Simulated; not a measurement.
# BrH3OSiSn: a spread of methods and bases, part 2 of 2

Gaussian basis; the settings change from run to run. Earlier steps stand in the parts before.

**7. BCCD(T)/def2-SVP**

Options: multiplicity 3, restricted open-shell orbitals, correlated electrons set to outside_noble_gas, 4 DIIS vectors.

Input file in.yaml:

```yaml
crystal:
  periodic: [false, false, false]
  atoms:
    - {symbol: Si, position_ang: [0.097084, 0.951333, 0.156620]}
    - {symbol: O, position_ang: [-0.001104, -0.428710, 1.041668]}
    - {symbol: Sn, position_ang: [-0.176769, -2.370208, 0.803370]}
    - {symbol: Br, position_ang: [-0.244512, -2.388211, -1.731901]}
    - {symbol: H, position_ang: [-1.121244, 1.139534, -0.675599]}
    - {symbol: H, position_ang: [0.220074, 2.098270, 1.094590]}
    - {symbol: H, position_ang: [1.287772, 0.929992, -0.734449]}
basis:
  gaussian: {orbitals: def2-SVP}
magnetization: {spin_polarized: false, initial_magnetization: 2}
hamiltonian: {xc: {name: HF}}
correlation: {method: bccd_t, electrons: outside_noble_gas, diis_vectors: 4}
```

Started as:

```bash
$ dft run in.yaml --threads 4 --pin off --events-out ev --progress --plain --max-ram 10444MiB
```

Standard output:

```text
Functional definition: HF
  name "HF"
  cite "Fock, Z. Phys. 61, 126 (1930) doi:10.1007/BF01340294"
  parent pbe
  exchange = exact_x
  correlation = 0
1090 factors; integrals over basis functions are off by at most 1.2e-3 eV
mean field evaluation 1: about -85736.1249 eV, gradient 3.5e1 eV
mean field evaluation 2: about -85736.1873 eV, gradient 3.5e1 eV
mean field evaluation 4: about -85739.4694 eV, gradient 3.7e0 eV
mean field evaluation 8: about -85739.5852 eV, gradient 4.9e-1 eV
mean field evaluation 16: about -85739.5921 eV, gradient 2.2e-6 eV
mean field evaluation 32: about -85738.7732 eV, gradient 7.2e0 eV
mean field evaluation 64: about -85735.4025 eV, gradient 2.2e1 eV
mean field evaluation 96: about -85737.8564 eV, gradient 5.5e-1 eV
mean field evaluation 128: about -85737.1422 eV, gradient 2.2e-2 eV
mean field evaluation 160: about -85735.8297 eV, gradient 4.7e-1 eV
mean field evaluation 192: about -85732.3793 eV, gradient 3.4e1 eV
mean field evaluation 224: about -85737.9049 eV, gradient 2.3e0 eV
mean field evaluation 256: about -85736.5203 eV, gradient 1.2e1 eV
mean field evaluation 288: about -85737.1422 eV, gradient 4.2e-3 eV
mean field evaluation 320: about -85735.1491 eV, gradient 4.6e0 eV
mean field -85739.59212744 eV, -3150.8718943005 hartree, gradient 2.2e-6 eV, S^2 2.000000; 7 other end points of the search recorded, 0 dependent functions left out
mean field evaluation 352: about -85739.6831 eV, gradient 5.4e-3 eV
determinant -85739.59212744 eV, -3150.8718943005 hartree, with singles and doubles -85752.97103762 eV, -3151.3635601811 hartree
determinant -85737.95500014 eV, -3150.8117309820 hartree, with singles and doubles -85751.39874739 eV, -3151.3057795810 hartree
determinant -85737.85970937 eV, -3150.8082291108 hartree, with singles and doubles -85751.38852564 eV, -3151.3054039386 hartree
determinant -85737.14223757 eV, -3150.7818625086 hartree, with singles and doubles -85750.74910695 eV, -3151.2819057351 hartree
29 core orbitals not correlated: weight in the atoms' cores, before any rotation towards them, 0.917 or more for the frozen orbitals, at most 0.088 for the correlated occupied ones
reference -85739.59212744 eV, -3150.8718943005 hartree; 13, 11 occupied and 63, 65 virtual orbitals, 1090 factors
second order -12.28807541 eV of doubles, -0.03383230 eV of singles
cycle   1  -13.35243107 eV  change    2.6e-2 eV  update   1.5e-2
cycle   2  -13.35816285 eV  change   -5.7e-3 eV  update   6.1e-3
cycle   3  -13.35869529 eV  change   -5.3e-4 eV  update   3.9e-3
cycle   4  -13.35592335 eV  change    2.8e-3 eV  update   2.5e-3
cycle   5  -13.35760453 eV  change   -1.7e-3 eV  update   1.4e-3
cycle   6  -13.35809388 eV  change   -4.9e-4 eV  update   5.8e-4
cycle   7  -13.35804411 eV  change    5.0e-5 eV  update   3.2e-4
cycle   8  -13.35814532 eV  change   -1.0e-4 eV  update   1.7e-4
cycle   9  -13.35805893 eV  change    8.6e-5 eV  update   1.0e-4
cycle  10  -13.35803829 eV  change    2.1e-5 eV  update   6.4e-5
cycle  11  -13.35802075 eV  change    1.8e-5 eV  update   4.0e-5
cycle  12  -13.35802061 eV  change    1.3e-7 eV  update   2.8e-5
perturbative correction -0.37670237 eV, -0.0138435569 hartree
Total energy: -85753.32685043 eV, -3151.3766360606 hartree
```

It took 26 s on 4 threads of Arm Neoverse V1, shared host; peak memory 0.71 GiB.

**8. wB97X-V/def2-mTZVP**

Set apart from the defaults: atoms shaken by 0.15 Å, a point charge of 0.50 e beside it.

Input file in.yaml:

```yaml
crystal:
  periodic: [false, false, false]
  atoms:
    - {symbol: Si, position_ang: [0.172222, 0.637612, 0.217387]}
    - {symbol: O, position_ang: [0.140306, -0.240805, 0.946653]}
    - {symbol: Sn, position_ang: [-0.265279, -2.329437, 0.935090]}
    - {symbol: Br, position_ang: [-0.349861, -2.263145, -1.617427]}
    - {symbol: H, position_ang: [-1.178253, 1.172087, -0.510338]}
    - {symbol: H, position_ang: [0.381976, 2.053469, 1.140849]}
    - {symbol: H, position_ang: [1.350653, 0.737099, -0.645357]}
basis:
  gaussian: {orbitals: def2-mTZVP, point_charges: [{charge: 0.50, position_ang: [4.115, -0.574, -0.370]}]}
hamiltonian: {xc: {name: wB97X-V}}
output: {forces: true}
```

The command is unchanged.

Standard output:

```text
Functional definition: wB97X-V
  name "wB97X-V"
  cite "Mardirossian & Head-Gordon, Phys. Chem. Chem. Phys. 16, 9904 (2014) doi:10.1039/C3CP54374A"
  cite "Becke, J. Chem. Phys. 107, 8554 (1997) doi:10.1063/1.475007"
  cite "Vydrov & Van Voorhis, J. Chem. Phys. 133, 244103 (2010) doi:10.1063/1.3521275"
  parameter omega = 0.3/bohr
  parameter cx = 0.167
  parameter cx1 = 0.603
  parameter cx2 = 1.194
  parameter css0 = 0.556
  parameter css1 = -0.257
  parameter cos0 = 1.219
  parameter cos1 = -1.850
  parameter b = 6.0
  parameter c = 0.01
  exchange = spin_sum(e_x_unif_sr(omega)*poly(b97_u_x, 1 - cx, cx1, cx2)) + cx*exact_x_sr(omega) + exact_x_lr(omega)
  correlation = spin_sum(e_c_pw_same_spin*poly(b97_u_same, css0, css1))
      + integral(e_c_pw_opposite_spin*poly(b97_u_opposite, cos0, cos1)) + vv10(b, c)
1251 factors; integrals over basis functions are off by at most 6.1e-4 eV
349 factors; integrals over basis functions are off by at most 6.7e-6 eV
mean field evaluation 1: about -85825.2197 eV, gradient 7.4e1 eV
mean field evaluation 2: about -85814.7930 eV, gradient 1.0e2 eV
mean field evaluation 4: about -85833.9751 eV, gradient 2.9e0 eV
mean field evaluation 8: about -85834.0367 eV, gradient 2.0e-1 eV
mean field evaluation 16: about -85834.0371 eV, gradient 4.5e-4 eV
mean field -85834.03714450 eV, -3154.3426846604 hartree, gradient 4.6e-5 eV, S^2 0.000000; 0 other end points of the search recorded, 0 dependent functions left out
the calculation of the forces begins
reference -85834.03714234 eV, -3154.3426845809 hartree; 41, 41 occupied and 86, 86 virtual orbitals, 1251 factors
Total energy: -85834.03714234 eV, -3154.3426845809 hartree
Atom 0 at     0.172222     0.637612     0.217387 Å, force     0.868038    61.991896   -45.245856 eV/Å
Atom 1 at     0.140306    -0.240805     0.946653 Å, force    -2.752422   -60.174725    46.889636 eV/Å
Atom 2 at    -0.265279    -2.329437     0.935090 Å, force    -0.026376     0.643549    -0.320483 eV/Å
Atom 3 at    -0.349861    -2.263145    -1.617427 Å, force     0.066065    -0.120165     0.641687 eV/Å
Atom 4 at    -1.178253     1.172087    -0.510338 Å, force     1.342908    -0.993524     0.218136 eV/Å
Atom 5 at     0.381976     2.053469     1.140849 Å, force    -0.030554    -1.308427    -1.136191 eV/Å
Atom 6 at     1.350653     0.737099    -0.645357 Å, force     0.591147    -0.178036    -0.985296 eV/Å
Dipole moment:    -0.360328    -1.539421     0.648749 e Å
```

Run time: 8 s. Hardware: 4 threads of Arm Neoverse V1, shared host; peak memory 0.45 GiB.

Largest force 76.752 eV/Å, dipole 8.21 D.

**9. SVWN5/def2-mTZVP**

Set apart from the defaults: charge +1, multiplicity 2.

Input file in.yaml:

```yaml
crystal:
  periodic: [false, false, false]
  atoms:
    - {symbol: Si, position_ang: [0.097084, 0.951333, 0.156620]}
    - {symbol: O, position_ang: [-0.001104, -0.428710, 1.041668]}
    - {symbol: Sn, position_ang: [-0.176769, -2.370208, 0.803370]}
    - {symbol: Br, position_ang: [-0.244512, -2.388211, -1.731901]}
    - {symbol: H, position_ang: [-1.121244, 1.139534, -0.675599]}
    - {symbol: H, position_ang: [0.220074, 2.098270, 1.094590]}
    - {symbol: H, position_ang: [1.287772, 0.929992, -0.734449]}
basis:
  gaussian: {orbitals: def2-mTZVP}
total_charge: 1
magnetization: {spin_polarized: true, initial_magnetization: 1}
hamiltonian: {xc: {name: SVWN5}}
```

Launched as before.

Standard output:

```text
Functional definition: SVWN5
  name "SVWN5"
  cite "Dirac, Proc. Camb. Phil. Soc. 26, 376 (1930) doi:10.1017/S0305004100016108"
  cite "Slater, Phys. Rev. 81, 385 (1951) doi:10.1103/PhysRev.81.385"
  cite "Vosko, Wilk & Nusair, Can. J. Phys. 58, 1200 (1980) doi:10.1139/p80-159"
  exchange = slater_x
  correlation = vwn5_c
1241 factors; their error is unknown
mean field evaluation 1: about -85673.4747 eV, gradient 7.3e1 eV
mean field evaluation 2: about -85439.4835 eV, gradient 1.6e2 eV
mean field evaluation 4: about -85681.6962 eV, gradient 4.4e1 eV
mean field evaluation 8: about -85692.4398 eV, gradient 1.0e1 eV
mean field evaluation 16: about -85693.8863 eV, gradient 1.5e-1 eV
mean field evaluation 32: about -85693.6209 eV, gradient 3.3e0 eV
mean field evaluation 64: about -85693.5164 eV, gradient 3.6e-1 eV
mean field -85693.85776648 eV, -3149.1911875352 hartree, gradient 1.5e-6 eV, S^2 0.751316; 10 other end points of the search recorded, 0 dependent functions left out
reference -85693.85781085 eV, -3149.1911891659 hartree; 41, 40 occupied and 86, 87 virtual orbitals, 1241 factors
Total energy: -85693.85781085 eV, -3149.1911891659 hartree
```

Run time: 7 s. Hardware: 4 threads of Arm Neoverse V1, shared host; peak memory 0.34 GiB.

⟨S²⟩ 0.751.

**10. r2SCAN50/def2-TZVPP**

in.yaml, as its differences from that of step 9:

```diff
@@ -11,5 +11,3 @@
 basis:
-  gaussian: {orbitals: def2-mTZVP}
-total_charge: 1
-magnetization: {spin_polarized: true, initial_magnetization: 1}
-hamiltonian: {xc: {name: SVWN5}}
+  gaussian: {orbitals: def2-TZVPP}
+hamiltonian: {xc: {name: r2SCAN50}}
```

Launched as before.

Standard output:

```text
Functional definition: r2SCAN50
  name "r2SCAN50"
  cite "Bursch, Neugebauer, Ehlert & Grimme, J. Chem. Phys. 156, 134105 (2022) doi:10.1063/5.0086040"
  cite "Furness, Kaplan, Ning, Perdew & Sun, J. Phys. Chem. Lett. 11, 8208 (2020) doi:10.1021/acs.jpclett.0c02405"
  cite "Furness, Kaplan, Ning, Perdew & Sun, J. Phys. Chem. Lett. 11, 9248 (2020) doi:10.1021/acs.jpclett.0c03077"
  parent r2scan
  parameter a = 0.5
  parameter k0 = 0.174
  parameter k1 = 0.065
  parameter a1 = 4.9479
  exchange = (1 - a)*r2scan_x(k0 = k0, k1 = k1, a1 = a1) + a*exact_x
  correlation = r2scan_c
1603 factors; their error is unknown
mean field evaluation 1: about -85847.7236 eV, gradient 5.1e1 eV
mean field evaluation 2: about -85836.9278 eV, gradient 9.0e1 eV
mean field evaluation 4: about -85852.5312 eV, gradient 4.2e0 eV
mean field evaluation 8: about -85852.5607 eV, gradient 5.3e-2 eV
mean field evaluation 16: about -85853.6734 eV, gradient 1.4e-4 eV
mean field -85853.67343998 eV, -3155.0643052093 hartree, gradient 6.7e-5 eV, S^2 0.000000; 0 other end points of the search recorded, 0 dependent functions left out
reference -85853.67344806 eV, -3155.0643055061 hartree; 41, 41 occupied and 172, 172 virtual orbitals, 1603 factors
Total energy: -85853.67344806 eV, -3155.0643055061 hartree
```

Wall time 6 s (4 threads of Arm Neoverse V1, shared host); peak memory 0.59 GiB.

**11. All runs side by side**

```csv
level,charge,multiplicity,geometry,functions,energy (eV),time
PBE0/ANO-RCC-VTZP,0,1,relaxed,217,-248965.515,21 s
B3LYP/x2c-TZVPPall,0,1,relaxed,223,-248995.416,16 s
PBE/STO-3G,0,1,relaxed,62,-241425.803,0.85 s
PBE/def2-TZVP,0,1,relaxed,184,-85839.268,1.4 s
PBE-QIDH/def2-SVPD,0,1,relaxed,144,-85809.107,2.6 s
BCCD(T)/def2-SVP,0,3,relaxed,105,-85753.327,26 s
wB97X-V/def2-mTZVP,0,1,"shaken, point charge",127,-85834.037,8 s
SVWN5/def2-mTZVP,1,2,relaxed,127,-85693.858,7 s
r2SCAN50/def2-TZVPP,0,1,relaxed,213,-85853.673,6 s
```

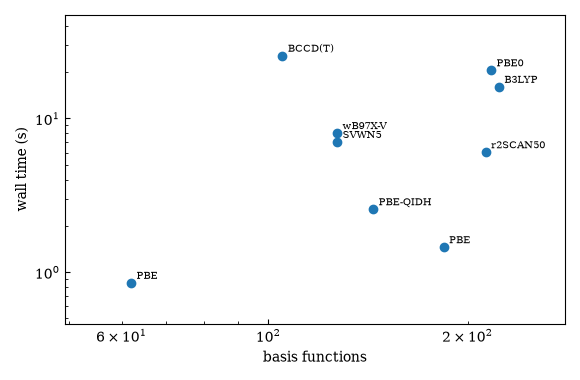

Wall time against the number of basis functions (shared host).

**12. Results**

The summary covers parts 1 to 2.

| quantity | value |
| --- | --- |
| runs | 9 |
| quickest | PBE/STO-3G, 0.85 s |
| slowest | BCCD(T)/def2-SVP, 26 s |
| spread of total energies, same state and geometry | 163186.3 eV |
| dipole, same state and geometry | 1.75 to 2.72 D |

What this shows: BCCD(T)/def2-SVP took 30 times as long as PBE/STO-3G. The jobs differ in tasks and options as well as level. Total energies at one charge and spin differ by 163186 eV between levels, so only differences within one level mean anything. Some of these runs are scalar-relativistic and others not, which shifts the totals of all-electron atoms past neon by several eV an atom and more; core potentials, where a basis has them, take the core out of the total altogether. At the PBE0-D4/def2-TZVP geometry and in the same state, the sound runs without point charges leave forces up to 3.70 eV/Å (PBE/STO-3G). At that geometry and state the dipole changes by 55 % between the lowest and highest value.
